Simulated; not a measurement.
# Geometry relaxation of Sn8RuS18 (charge −1) (part 1 of 3)

System: Sn8RuS18 (defect cell, 27 atoms in the cell, total charge −1).
Method: DFT PBE, scalar-relativistic, plane waves, PAW, spin-polarised.

The structure derives from a Materials Project entry. It belongs to a series of runs on one base structure; here: Ru on a Sn site (a), charge -1, atoms relaxed at the host's cell, started again with a moment of 3 μB. Figures and captions count atoms from 1; the log counts them from 0 in places.

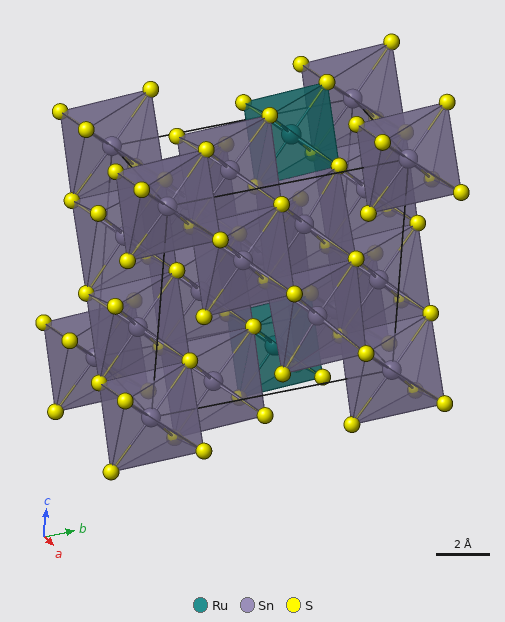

*The starting structure (polyhedral view of the cell of the calculation, seen slightly off an axis; polyhedra are completed across the faces of the cell). An atom can appear more than once, as a periodic image.*

Summary

```json
{"quantity": "outcome", "value": "converged"}
{"quantity": "electrons treated", "value": "237"}
{"quantity": "free energy", "value": "−70314.4967 eV"}
{"quantity": "Fermi energy", "value": "4.738 eV"}
{"quantity": "gap on the k-point mesh", "value": "0.16 eV"}
{"quantity": "net moment of the cell", "value": "1.00 μB"}
{"quantity": "integrated absolute moment", "value": "1.23 μB"}
{"quantity": "final volume", "value": "729.76 Å³"}
{"quantity": "largest force (length of the vector) at the end", "value": "0.007 eV/Å"}
{"quantity": "hardware", "value": "4 threads of Intel Xeon @ 2.50GHz (Skylake/Cascade Lake), 189 GiB of memory available, shared host"}
{"quantity": "wall time", "value": "2.3 min (CPU time 8.7 min)"}
{"quantity": "peak memory", "value": "2.5 GiB"}
```

Notes

The cell is charged and computed with a neutralising background, so its energy and pressure depend on the cell and aren't those of a real crystal.

The input
```yaml
crystal:
  lattice:
    - [-5.554687371, 3.2070002489, 6.8276761428]
    - [0.0, -6.4140004978, 6.8276761428]
    - [5.554687371, 3.2070002489, 6.8276761428]
  atoms:
    - { symbol: Ru, position: [0.3321441651, 0.6664200215, 1.0005006716], spin: 3.0 }
    - { symbol: Sn, position: [0.6637173572, 0.3351036816, 1.0006762052] }
    - { symbol: Sn, position: [0.0008440762, 0.6666050074, 0.3321195478] }
    - { symbol: Sn, position: [0.0008015263, -0.0019768816, 0.0006876724] }
    - { symbol: Sn, position: [0.332287621, 0.3351494023, 0.3321219491] }
    - { symbol: Sn, position: [0.6637226625, 0.6666055385, 0.6692055174] }
    - { symbol: Sn, position: [0.6641314615, -0.0015555264, 0.3325418871] }
    - { symbol: Sn, position: [0.0003735506, 0.3346942596, 0.6687774046] }
    - { symbol: Sn, position: [0.3322942687, -0.0019687896, 0.6692020786] }
    - { symbol: S, position: [0.5012376914, 0.5266912885, 0.1696091113] }
    - { symbol: S, position: [0.8478459023, 0.1821694437, 0.1839730327] }
    - { symbol: S, position: [0.1821895155, 0.5164704564, 0.5204400505] }
    - { symbol: S, position: [0.1924211988, 0.8355310959, 0.1695891749] }
    - { symbol: S, position: [0.515600519, 0.182164504, 0.5162490559] }
    - { symbol: S, position: [0.852000131, 0.5164654948, 0.8506010107] }
    - { symbol: S, position: [0.8478702563, 0.8499021585, 0.5162469592] }
    - { symbol: S, position: [0.1821664054, 0.1862962624, 0.8505837128] }
    - { symbol: S, position: [0.5012257197, 0.8355317675, 0.860797194] }
    - { symbol: S, position: [0.4823693308, 0.8166694835, 0.4809007677] }
    - { symbol: S, position: [0.8166902453, 0.4833174703, 0.4850739959] }
    - { symbol: S, position: [0.1631755234, 0.806519474, 0.8315462533] }
    - { symbol: S, position: [0.1490129914, 0.1510052714, 0.4850544472] }
    - { symbol: S, position: [0.4722473888, 0.4974635939, 0.8315101435] }
    - { symbol: S, position: [0.8125097963, 0.8166785962, 0.1507558681] }
    - { symbol: S, position: [0.8166946768, 0.1509791891, 0.8173671374] }
    - { symbol: S, position: [0.1631536835, 0.4974925052, 0.1406110116] }
    - { symbol: S, position: [0.4823447679, 0.146843352, 0.1507509879] }
  host:
    lattice:
      - [3.703124914, 0.0, 0.0]
      - [-1.851562457, 3.2070002489, 0.0]
      - [0.0, 0.0, 6.8276761428]
    atoms:
      - { symbol: Sn, position: [0.0, 0.0, 0.0] }
      - { symbol: S, position: [0.3333333333, 0.6666666667, 0.2164499887] }
      - { symbol: S, position: [0.6666666667, 0.3333333333, 0.7835500113] }
total_charge: -1
basis:
  ecutwfc: 420
  xc_grid: 2
kpoints:
  mp_grid: { grid: [2, 2, 2], shift: [0.5, 0.5, 0.5] }
hamiltonian:
  xc: pbe
scf:
  occupations: { method: gaussian, width: 0.01 }
output:
  forces: true
  stress: false
  eigenvalues: true
  populations: true
  charged_corrections:
    defect_position: [0.33333333, 0.66666667, 1.0]
    epsilon: [[16.679, 0.0, 0.0], [0.0, 16.679, 0.0], [0.0, 0.0, 3.6595]]
  write_density: true
  write_potential: true
  elf: true
  volumetric_format: npy
magnetization:
  spin_polarized: true
relax:
  adjacent_minimum: "off"
  f_tol: 0.025
  max_steps: 45
```

Command:
```bash
dft run input.yaml --threads 4 --pin off --max-ram 10240MiB --backend cpu --events-out ev --progress --plain --runs-dir out
```

Log
```
Engine: dft, x86_64-unknown-linux-gnu
Pseudopotentials: kind: paw
Pseudopotential: Ru, paw, valence charge 16, recommended cutoff 420 eV (normal), Ru.paw
Pseudopotential: Sn, paw, valence charge 14, recommended cutoff 420 eV (normal), Sn.paw
Pseudopotential: S, paw, valence charge 6, recommended cutoff 420 eV (normal), S.paw
Functional definition: PBE
  parameter kappa = 0.804
  parameter beta = 0.06672455060314922
  exchange = pbe_x(kappa = kappa, mu = beta*pi^2/3)
  correlation = pbe_c(beta = beta)
Crystal: 27 atoms, lattice volume = 729.765 Å³
Basis set: ecut = 420 eV, 14267 PW (Γ), exchange–correlation on 128×128×128 points (8 copies of the dense FFT grid, shifted against one another)
Bands: 147, of which v1, the nominal top of the filled ones, is band 119 counted from 1 (118 counted from 0)
Symmetry: 1 space group operations
Space group: P1 (ITA 1), of the structure as read, at distance tolerance 9.0e-5 Å
Magnetic group: BNS 1.1 (UNI 1), of the structure as read, at distance tolerance 9.0e-5 Å
k-points: 4 of 8 (time reversal used)
Non-local potential: Ru, projectors of the file, l = 0: 3, l = 1: 2, l = 2: 2, l = 3: 1
Non-local potential: Sn, projectors of the file, l = 0: 2, l = 1: 2, l = 2: 2, l = 3: 2
Non-local potential: S, projectors of the file, l = 0: 2, l = 1: 2, l = 2: 2
PAW form: soft (Blöchl's): semilocal exchange-correlation on the pseudo side does not see the compensation charge
PAW one-centre angular grid: Ru, 590 points (default); XC on 64 Gauss nodes
PAW one-centre angular grid: Sn, 590 points (default); XC on 64 Gauss nodes
PAW one-centre angular grid: S, 110 points (default); XC on 64 Gauss nodes
Initial density: superposition of atomic densities (chi_scale 0.1, normalization cell, long waves kept (reshape's long-wave potential 0.20 eV rms))
Starting moments: Σ|m| = 3 μB on 1 of 27 sites
Initial wavefunctions: pseudopotential atomic-orbital guess
Functional: x = pbe(κ = 0.804, μ = 0.2195149727645171), c = pbe(β = 0.06672455060314922)
SCF iter   1: F=—  HF=-70317.840574 eV  |F-HF|=—  |Δ(HF+E_count)|=         —  Δρ=3.36e-2 (↑3.36e-2 ↓2.19e-2)  dr2=4.17e1  dr2_m=4.39e-1  M=1.000 μB ∫|m|=3.110 μB  β_m=0.30  ethr=3.10e-3  ⟨swp⟩=6.1  Hψ=4555  notcnv=0  defer=50
Mixer restart at iter 1: flushing history
preconditioner: auto → Resta (q_TF=auto, 2.262 Å⁻¹)  ε∞=3.1  [insulator: Δε(μ)=0.251 eV  Ē_g=14.495 eV  σ=0.010 eV  W_gap=0.66  n_scr=142 (ndim 8)  ℏωp=20.8 eV  f_vac=0.149  D(μ)=38.56/eV (n_scr^D=360)  ε∞_Penn≈3.1]
spin=Collinear: Resta preconditioning applied to the charge; magnetization (m = ρ↑ − ρ↓) channel mixes plain (no charge-response kernel on spin).
SCF iter   2: F=—  HF=-70313.958157 eV  |F-HF|=—  |Δ(HF+E_count)|=    3.88e0  Δρ=1.46e-2 (↑1.46e-2 ↓1.17e-2)  dr2=3.79e0  dr2_m=2.91e-1  M=1.000 μB ∫|m|=2.526 μB  β_m=0.35  ethr=3.10e-3  ⟨swp⟩=4.0  Hψ=2634  notcnv=0  defer=166
SCF iter   3: F=—  HF=-70313.703424 eV  |F-HF|=—  |Δ(HF+E_count)|=   2.55e-1  Δρ=9.75e-3 (↑8.34e-3 ↓9.75e-3)  dr2=1.04e0  dr2_m=2.11e-1  M=1.000 μB ∫|m|=2.199 μB  β_m=0.65  ethr=1.60e-3  ⟨swp⟩=2.8  Hψ=1792  notcnv=0  defer=167
SCF iter   4: F=—  HF=-70314.365083 eV  |F-HF|=—  |Δ(HF+E_count)|=   6.62e-1  Δρ=2.90e-3 (↑2.70e-3 ↓2.90e-3)  dr2=6.94e-2  dr2_m=4.02e-2  M=1.000 μB ∫|m|=1.678 μB  β_m=0.72  ethr=4.40e-4  ⟨swp⟩=3.6  Hψ=2290  notcnv=0  defer=167
SCF iter   5: F=—  HF=-70314.497639 eV  |F-HF|=—  |Δ(HF+E_count)|=         —  Δρ=2.20e-3 (↑1.75e-3 ↓2.20e-3)  dr2=1.90e-2  dr2_m=2.40e-2  M=1.000 μB ∫|m|=1.320 μB  β_m=0.72  ethr=2.93e-5  ⟨swp⟩=3.4  Hψ=2266  notcnv=0  defer=169
Mixer restart at iter 5: flushing history
SCF iter   6: F=—  HF=-70314.496767 eV  |F-HF|=—  |Δ(HF+E_count)|=   8.72e-4  Δρ=1.12e-3 (↑1.12e-3 ↓5.51e-4)  dr2=9.15e-3  dr2_m=3.92e-3  M=1.000 μB ∫|m|=1.269 μB  β_m=0.79  ethr=8.02e-6  ⟨swp⟩=3.4  Hψ=2236  notcnv=0  defer=169
SCF iter   7: F=—  HF=-70314.497664 eV  |F-HF|=—  |Δ(HF+E_count)|=   8.97e-4  Δρ=7.18e-4 (↑2.13e-4 ↓7.18e-4)  dr2=9.48e-3  dr2_m=9.14e-4  M=1.000 μB ∫|m|=1.242 μB  β_m=0.73  ethr=3.86e-6  ⟨swp⟩=5.2  Hψ=2522  notcnv=0  defer=160
SCF iter   8: F=—  HF=-70314.496658 eV  |F-HF|=—  |Δ(HF+E_count)|=   1.01e-3  Δρ=1.28e-4 (↑1.28e-4 ↓8.76e-5)  dr2=8.45e-4  dr2_m=9.14e-6  M=1.000 μB ∫|m|=1.229 μB  β_m=0.59  ethr=3.86e-6  ⟨swp⟩=3.6  Hψ=2304  notcnv=0  defer=160
SCF iter   9: F=—  HF=-70314.496629 eV  |F-HF|=—  |Δ(HF+E_count)|=   2.82e-5  Δρ=3.01e-5 (↑2.78e-5 ↓3.01e-5)  dr2=1.99e-5  dr2_m=2.70e-6  M=1.000 μB ∫|m|=1.227 μB  β_m=0.76  ethr=3.57e-7  ⟨swp⟩=2.0  Hψ=2158  notcnv=0  defer=160
SCF iter  10: F=—  HF=-70314.496649 eV  |F-HF|=—  |Δ(HF+E_count)|=   1.96e-5  Δρ=1.02e-5 (↑1.02e-5 ↓8.44e-6)  dr2=3.25e-6  dr2_m=2.01e-7  M=1.000 μB ∫|m|=1.225 μB  β_m=0.72  ethr=8.39e-9  ⟨swp⟩=2.0  Hψ=2114  notcnv=0  defer=160
SCF iter  11: F=-70314.496648 eV  HF=-70314.496651 eV  |F-HF|=2.82e-6  |Δ(HF+E_count)|=   1.70e-6  Δρ=7.77e-6 (↑5.57e-6 ↓7.77e-6)  dr2=3.34e-6  dr2_m=1.55e-8  M=1.000 μB ∫|m|=1.225 μB  ethr=1.37e-9  ⟨swp⟩=16.4  Hψ=10681  notcnv=0
SCF 1 converged in 11 iterations: F = -70314.496648 eV  dr2 = 3.34e-6
  greatest PAW one-centre occupation: 0.998 electrons in one spin orbital (limit 2), on the Ru atom at site 0 (counted from 0), in its partial waves of l = 0
relax step   1: F+E_penalty+E_count = -70314.49664783 eV  Δ(F+E_penalty+E_count) = +0.000e0 eV  max|allowed force component| = 6.565e-3 eV/Å  Δτ_max = 0.0000 Å  (11 SCF iters, dr2 threshold 1.56e-5 eV, accepted)
Initial density: handed on by an earlier stage of this run
Starting moments: Σ|m| = 3 μB on 1 of 27 sites; this step starts from the density that it was given
Initial wavefunctions: those handed on with the density
iter 1 solved again at ethr=4.81e-11 eV; its pass at ethr=3.10e-3 eV (dr2=1.14e-7 eV) is discarded
SCF iter   1: F=—  HF=-70314.496650 eV  |F-HF|=—  |Δ(HF+E_count)|=         —  Δρ=2.11e-6 (↑2.11e-6 ↓1.80e-6)  dr2=1.14e-7  dr2_m=7.23e-9  M=1.000 μB ∫|m|=1.225 μB  β_m=0.65  ethr=4.81e-11  ⟨swp⟩=1.0  Hψ=2784  notcnv=0
preconditioner: auto → Resta (q_TF=auto, 2.262 Å⁻¹)  ε∞=3.0  [insulator: Δε(μ)=0.159 eV  Ē_g=14.688 eV  σ=0.010 eV  W_gap=1.00  n_scr=142 (ndim 8)  ℏωp=20.8 eV  f_vac=0.170  D(μ)=0.00/eV (n_scr^D=0)  ε∞_Penn≈3.0]
spin=Collinear: Resta preconditioning applied to the charge; magnetization (m = ρ↑ − ρ↓) channel mixes plain (no charge-response kernel on spin).
SCF iter   2: F=—  HF=-70314.496650 eV  |F-HF|=—  |Δ(HF+E_count)|=   2.89e-7  Δρ=1.37e-6 (↑1.20e-6 ↓1.37e-6)  dr2=9.88e-8  dr2_m=1.48e-9  M=1.000 μB ∫|m|=1.225 μB  β_m=0.59  ethr=4.81e-11  ⟨swp⟩=2.0  Hψ=1847  notcnv=0
SCF iter   3: F=—  HF=-70314.496651 eV  |F-HF|=—  |Δ(HF+E_count)|=   1.62e-7  Δρ=8.30e-7 (↑6.76e-7 ↓8.30e-7)  dr2=3.06e-8  dr2_m=7.05e-10  M=1.000 μB ∫|m|=1.225 μB  β_m=0.79  ethr=4.17e-11  ⟨swp⟩=2.0  Hψ=2119  notcnv=0
SCF iter   4: F=-70314.496651 eV  HF=-70314.496651 eV  |F-HF|=6.32e-9  |Δ(HF+E_count)|=   1.18e-7  Δρ=4.10e-7 (↑4.10e-7 ↓3.87e-7)  dr2=7.69e-9  dr2_m=3.41e-10  M=1.000 μB ∫|m|=1.225 μB  ethr=1.29e-11  ⟨swp⟩=7.0  Hψ=7643  notcnv=0
SCF 2 converged in 4 iterations: F = -70314.496651 eV  dr2 = 7.69e-9
relax step   2: F+E_penalty+E_count = -70314.49665062 eV  Δ(F+E_penalty+E_count) = -2.793e-6 eV  max|allowed force component| = 6.565e-3 eV/Å  Δτ_max = 0.0000 Å  (4 SCF iters, accepted)
```

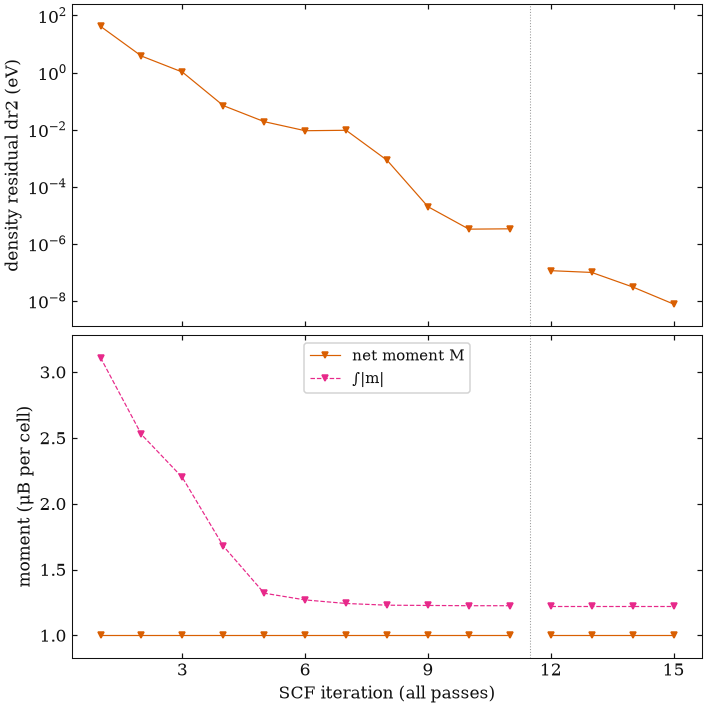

*Convergence of the self-consistent field: density residual dr2 and magnetic moment against the SCF iteration. The dotted lines part the SCF passes of the relaxation: geometry steps, rejected trials and re-solves on a re-selected basis.*

The passes take 11 and 4 iterations. The net moment stays at 1.0 μB per cell.

```
SCF converged after 4 iterations
Magnetization: 1.0000 μB (119.0000 up, 118.0000 down)
Absolute magnetization: 1.2250 μB (∫|ρ↑−ρ↓|, with the PAW one-centre terms)
Spin contamination: 0.0075 ħ² per cell (⟨S²⟩ above its minimum at these occupations)
Per-site moments (μB) at R_I (Å): [(0.6023557280497687, 0.9894691675342803), (0.0008927907934518938, 1.0658828789449224), (0.0008718380875529689, 1.0658769263032901), (0.0008939874928200053, 1.0659012955171125), (0.0008821958007241544, 1.065827438524864), (0.0008757467128532092, 1.0658907297650524), (-0.0005798862424718589, 1.0630977766827132), (-0.0005858559240258368, 1.063233754347639), (0.0008870414035359401, 1.0659149849330958), (0.008010341528959916, 0.9900024802575454), (-0.0022479638541456734, 1.0737366939273556), (0.025671217633905556, 1.063233754347639), (0.007964852100506898, 0.9899926533569203), (-0.002248506950483386, 1.0736828994103065), (0.025735758021867772, 1.0632614530113602), (-0.0022492123952037382, 1.0737341520602208), (0.025779524847084335, 1.063287049280888), (0.007969535168550496, 0.9899642565329697), (0.02545548939414692, 1.0630977766827132), (-0.0022943899959928064, 1.0736243133711447), (0.008723652002667863, 0.9894761790610851), (-0.0022981661254242013, 1.0737013657702799), (0.008695898370063628, 0.9895424659758875), (0.025466892939779356, 1.0631486153034995), (-0.0023002503939427666, 1.073625415788357), (0.00868516116732075, 0.9894691675342803), (0.025516897642877005, 1.0632294760886587)]
Free energy (F): -70314.496651 eV
Harris-Foulkes:  -70314.496651 eV  (|F-HF|=6.32e-9)
Internal energy: -70314.496651 eV  (E = F + TS)
E sigma→0 (E₀):  -70314.496651 eV
Fermi energy:    4.737755 eV
```
